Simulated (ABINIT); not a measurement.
Optical-spectrum calculation of ZrPt (part 1 of 2)

The run: optical-spectrum calculation of ZrPt (Pm-3m, 2 atoms in the cell). Method and program: Kohn-Sham DFT of a periodic cell, LDA-Teter, spin-orbit coupling, HGH LDA, no spin polarisation (ABINIT 10.8.3).

The structure derives from a Materials Project entry. The geometry was changed: volume scaled by 0.96.

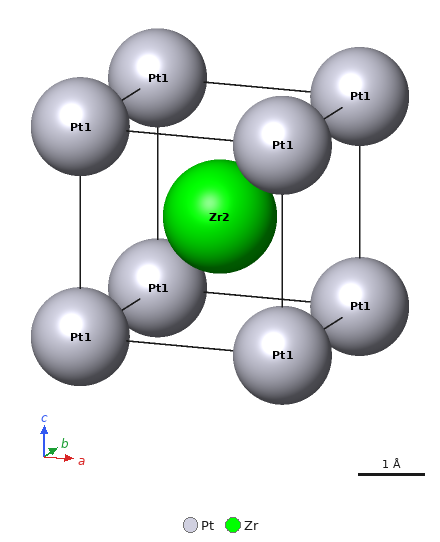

*The structure as given in the input (spheres-only view of the cell of the calculation, seen slightly off an axis; atoms are numbered from 1 in the order of the input).*

### The input
```
# Datasets
ndtset 3

# Pseudopotentials
pp_dirpath "./"
pseudos "Pt.hgh, Zr.hgh"

# Structure
acell 3*1.0
rprim
     6.2638724031     0.0000000000     0.0000000000
     0.0000000000     6.2638724031     0.0000000000
     0.0000000000     0.0000000000     6.2638724031
ntypat 2
znucl 78 40
natom 2
typat 1 2
chkprim 0
chksymtnons 0
tolsym 1.0e-6
xred
            0.0            0.0            0.0
            1/2            1/2            1/2

# Plane-wave basis
ecut 22.0

# k points
ngkpt 6 6 6
nshiftk 1
shiftk 0.5 0.5 0.5
istwfk *1

# Exchange and correlation
ixc 1

# Bands and occupations
occopt 4
tsmear 0.136 eV

# Spin
nspinor 2
nspden 1
so_psp 2*1

# SCF cycle
nstep 80
diemac 5.0

# Output
iomode 3
prteig 0
prtebands 0

# Dataset 1: ground state
nband1 22
tolvrs1 1.0e-12
prtden1 1
prtwf1 0
kptopt1 1

# Dataset 2: empty bands at fixed density
iscf2 -3
getden2 1
nband2 30
nbdbuf2 4
tolwfr2 1.0e-12
nstep2 120
prtden2 0
kptopt2 1

# Dataset 3: wave functions and velocity matrix elements in the full zone
optdriver3 8
wfk_task3 "wfk_optics_fullbz"
getwfk3 2
nband3 26
kptopt3 1
prtevk3 1
inclvkb3 2
```

### File optic.abi
```
&FILES
 ddkfile_1 = 'runo_DS3_1_EVK.nc',
 ddkfile_2 = 'runo_DS3_2_EVK.nc',
 ddkfile_3 = 'runo_DS3_3_EVK.nc',
 wfkfile = 'runo_DS3_WFK.nc'
/
&PARAMETERS
 broadening = 0.007350,
 domega = 0.002,
 maxomega = 0.8,
 scissor = 0.000000,
 tolerance = 0.002
/
&COMPUTATIONS
 num_lin_comp = 1,
 lin_comp = 11,
 num_nonlin_comp = 0
/
```

Hardware: 1 thread of Arm Neoverse V2, 24 GiB of memory available, shared host.

Launch command:
```bash
abinit run.abi > log 2>&1
optic optic.abi > optic.log 2>&1
```

### What the program printed
```
.Version 10.8.3 of ABINIT
 DATASET    1 : space group Pm -3 m (#221); Bravais cP (primitive cubic)
================================================================================
 Values of the parameters that define the memory need for DATASET  1.
     intxc =       0    ionmov =       0      iscf =       7    lmnmax =      11
     lnmax =      11     mgfft =      30  mpssoang =       5    mqgrid =    3001
     natom =       2  nloc_mem =       1    nspden =       1   nspinor =       2
    nsppol =       1      nsym =      48    n1xccc =       0    ntypat =       2
    occopt =       4   xclevel =       1
       mpw =        1228          nfft =       27000          nkpt =          10
================================================================================
================================================================================

 DATASET    2 : space group Pm -3 m (#221); Bravais cP (primitive cubic)
================================================================================
 Values of the parameters that define the memory need for DATASET  2.
     intxc =       0    ionmov =       0      iscf =      -3    lmnmax =      11
     lnmax =      11     mgfft =      30  mpssoang =       5    mqgrid =    3001
     natom =       2  nloc_mem =       1    nspden =       1   nspinor =       2
    nsppol =       1      nsym =      48    n1xccc =       0    ntypat =       2
    occopt =       4   xclevel =       1
       mpw =        1228          nfft =       27000          nkpt =          10
================================================================================
================================================================================

 DATASET    3 : space group Pm -3 m (#221); Bravais cP (primitive cubic)
================================================================================
 Values of the parameters that define the memory need for DATASET  3.
     intxc =       0    ionmov =       0      iscf =       7    lmnmax =      11
     lnmax =      11     mgfft =      30  mpssoang =       5    mqgrid =    3001
     natom =       2  nloc_mem =       1    nspden =       1   nspinor =       2
    nsppol =       1      nsym =      48    n1xccc =       0    ntypat =       2
    occopt =       4   xclevel =       1
       mpw =        1228          nfft =       27000          nkpt =          10
================================================================================
================================================================================

--------------------------------------------------------------------------------
------------- Echo of variables that govern the present computation ------------
--------------------------------------------------------------------------------
 -outvars: echo values of preprocessed input variables --------
            acell      1.0000000000E+00  1.0000000000E+00  1.0000000000E+00 Bohr
              amu      1.95080000E+02  9.12240000E+01
          chkprim           0
      chksymtnons           0
           diemac      5.00000000E+00
             ecut      2.20000000E+01 Hartree
           getden1          0
           getden2          1
           getden3          0
           getwfk1          0
           getwfk2          0
           getwfk3          2
             iscf1          7
             iscf2         -3
             iscf3          7
           jdtset        1    2    3
         kptrlatt        6    0    0      0    6    0      0    0    6
          kptrlen      3.75832344E+01
            natom           2
            nband1         22
            nband2         30
            nband3         26
           nbdbuf1          0
           nbdbuf2          4
           nbdbuf3          0
           ndtset           3
            ngfft          30      30      30
             nkpt          10
          nspinor           2
            nstep1         80
            nstep2        120
            nstep3         80
             nsym          48
           ntypat           2
           occopt           4
        optdriver1          0
        optdriver2          0
        optdriver3          8
           prtden1          1
           prtden2          0
           prtden3          1
        prtebands           0
           prteig           0
           prtevk1          0
           prtevk2          0
           prtevk3          1
            prtwf1          0
            prtwf2          1
            prtwf3          1
            rprim      6.2638724031E+00  0.0000000000E+00  0.0000000000E+00
                       0.0000000000E+00  6.2638724031E+00  0.0000000000E+00
                       0.0000000000E+00  0.0000000000E+00  6.2638724031E+00
           shiftk      5.00000000E-01  5.00000000E-01  5.00000000E-01
          spgroup         221
           tolsym      1.00000000E-06
           tolvrs1     1.00000000E-12
           tolvrs2     0.00000000E+00
           tolvrs3     0.00000000E+00
           tolwfr1     0.00000000E+00
           tolwfr2     1.00000000E-12
           tolwfr3     0.00000000E+00
           tsmear      4.99790782E-03 Hartree
            typat      1  2
         wfk_task1          0
         wfk_task2          0
         wfk_task3          7
           xangst      0.0000000000E+00  0.0000000000E+00  0.0000000000E+00
                       1.6573492627E+00  1.6573492627E+00  1.6573492627E+00
            xcart      0.0000000000E+00  0.0000000000E+00  0.0000000000E+00
                       3.1319362015E+00  3.1319362015E+00  3.1319362015E+00
             xred      0.0000000000E+00  0.0000000000E+00  0.0000000000E+00
                       5.0000000000E-01  5.0000000000E-01  5.0000000000E-01
            znucl       78.00000   40.00000

================================================================================

 chkinp: Checking input parameters for consistency, jdtset=   1.

 chkinp: Checking input parameters for consistency, jdtset=   2.

 chkinp: Checking input parameters for consistency, jdtset=   3.

================================================================================
== DATASET  1 ==================================================================

--- !DatasetInfo
iteration_state: {dtset: 1, }
dimensions: {natom: 2, nkpt: 10, mband: 22, nsppol: 1, nspinor: 2, nspden: 1, mpw: 1228, }
cutoff_energies: {ecut:  22.0, pawecutdg:  -1.0, }
electrons: {nelect:   1.40000000E+01, charge:   0.00000000E+00, occopt:   4.00000000E+00, tsmear:   4.99790782E-03, }
meta: {optdriver: 0, ionmov: 0, optcell: 0, iscf: 7, paral_kgb: 0, }
...

 Exchange-correlation functional for the present dataset will be:
  LDA: new Teter (4/93) with spin-polarized option - ixc=1
  S. Goedecker, M. Teter, J. Huetter, PRB 54, 1703 (1996)

 Real(R)+Recip(G) space primitive vectors, cartesian coordinates (Bohr,Bohr^-1):
 R(1)=  6.2638724  0.0000000  0.0000000  G(1)=  0.1596457  0.0000000  0.0000000
 R(2)=  0.0000000  6.2638724  0.0000000  G(2)=  0.0000000  0.1596457  0.0000000
 R(3)=  0.0000000  0.0000000  6.2638724  G(3)=  0.0000000  0.0000000  0.1596457
 Unit cell volume ucvol=  2.4576991E+02 bohr^3
 Angles (23,13,12)=  9.00000000E+01  9.00000000E+01  9.00000000E+01 degrees

 getcut: wavevector=  0.0000  0.0000  0.0000  ngfft=  30  30  30
         ecut(hartree)=     22.000   => boxcut(ratio)=   2.26831

 getcut : COMMENT -
  Note that boxcut > 2.2 ; recall that boxcut=Gcut(box)/Gcut(sphere) = 2
  is sufficient for exact treatment of convolution.
  Such a large boxcut is a waste : you could raise ecut
  e.g. ecut=   28.298699 Hartrees makes boxcut=2

--- Pseudopotential description ------------------------------------------------
- pspini: atom type   1  psp file is ./Pt.hgh
  78.00000  10.00000     10605                znucl, zion, pspdat
    3    1    2    0      2001   0.00000      pspcod,pspxc,lmax,lloc,mmax,r2well

 pspatm : COMMENT -
  the projectors are not normalized,
  so that the KB energies are not consistent with
  definition in PRB44, 8503 (1991).
  However, this does not influence the results obtained hereafter.

- pspini: atom type   2  psp file is ./Zr.hgh
  40.00000   4.00000     10605                znucl, zion, pspdat
    3    1    2    0      2001   0.00000      pspcod,pspxc,lmax,lloc,mmax,r2well

 pspatm : COMMENT -
  the projectors are not normalized,
  so that the KB energies are not consistent with
  definition in PRB44, 8503 (1991).
  However, this does not influence the results obtained hereafter.

   1.02725517E+03                                ecore*ucvol(ha*bohr**3)
--------------------------------------------------------------------------------

================================================================================

--- !BeginCycle
iteration_state: {dtset: 1, }
solver: {iscf: 7, nstep: 80, nline: 4, wfoptalg: 0, }
tolerances: {tolvrs: 1.00E-12, }
...

     iter   Etot(hartree)      deltaE(h)  residm     vres2
 ETOT  1  -28.491005399821    -2.849E+01 1.330E-01 2.464E+03
 ETOT  2  -24.466392021905     4.025E+00 1.854E-01 1.306E+04
 ETOT  3  -29.314017689813    -4.848E+00 4.492E-02 4.736E+02
 ETOT  4  -29.451486652315    -1.375E-01 1.856E-02 1.078E+02
 ETOT  5  -29.466919382499    -1.543E-02 1.856E-03 5.052E+01
 ETOT  6  -29.484548520497    -1.763E-02 1.109E-03 1.596E-01
 ETOT  7  -29.484601013040    -5.249E-05 7.749E-04 7.236E-02
 ETOT  8  -29.484634278258    -3.327E-05 2.784E-04 2.266E-03
 ETOT  9  -29.484634094483     1.838E-07 3.679E-04 3.088E-03
 ETOT 10  -29.484635416184    -1.322E-06 1.162E-04 9.624E-07
 ETOT 11  -29.484635417520    -1.337E-09 1.423E-04 1.148E-06
 ETOT 12  -29.484635417990    -4.692E-10 4.428E-05 2.600E-08
 ETOT 13  -29.484635418002    -1.206E-11 4.873E-05 1.683E-10
 ETOT 14  -29.484635418002    -3.340E-13 1.666E-05 1.037E-11
 ETOT 15  -29.484635418002     1.563E-13 1.609E-05 2.335E-12
 ETOT 16  -29.484635418002     6.040E-14 6.178E-06 1.241E-13

 At SCF step   16       vres2   =  1.24E-13 < tolvrs=  1.00E-12 =>converged.

 Cartesian components of stress tensor (hartree/bohr^3)
  sigma(1 1)=  1.72743424E-04  sigma(3 2)=  0.00000000E+00
  sigma(2 2)=  1.72743424E-04  sigma(3 1)=  0.00000000E+00
  sigma(3 3)=  1.72743424E-04  sigma(2 1)=  0.00000000E+00
```

Run time: the ABINIT run behind this (2 atoms in its input) took 68 s of wall time on one thread of Arm Neoverse V2. The machine was shared, so the time is rough.
